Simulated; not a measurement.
# How the lattice of AgBr takes up heat

AgBr (space group Fm3̄m, No. 225), with a = 5.841 Å. The phonons behind the curve were computed with PBE by linear response on a 4 × 4 × 4 mesh of wavevectors (a plane-wave cutoff of 420 eV and 8 × 8 × 8 k-points), at the computed lattice constants.

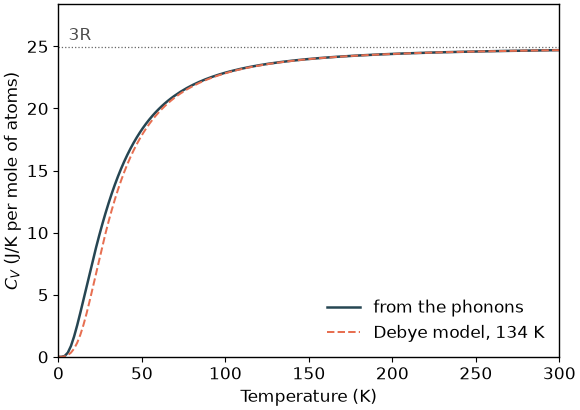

At 300 K the heat capacity is 24.7 J/K per mole of atoms, 99 % of the classical 3R = 24.9. It passes half of the classical value at 30 K. The highest phonon frequency is 119 cm⁻¹, which corresponds to 172 K: far below that temperature the stiffest modes are hardly excited. The dashed line is a Debye model with 134 K, taken from the second moment of the spectrum. It departs most near 19 K, where it is 2.2 J/K lower than the sum over the computed modes. All of this is harmonic, at constant volume.

The run (DFPT phonons, PBE, AgBr, 2 atoms, k-mesh 8×8×8, cutoff 420 eV, q-mesh 4×4×4) took 87 s on 4 threads of Arm Neoverse V2, shared host.
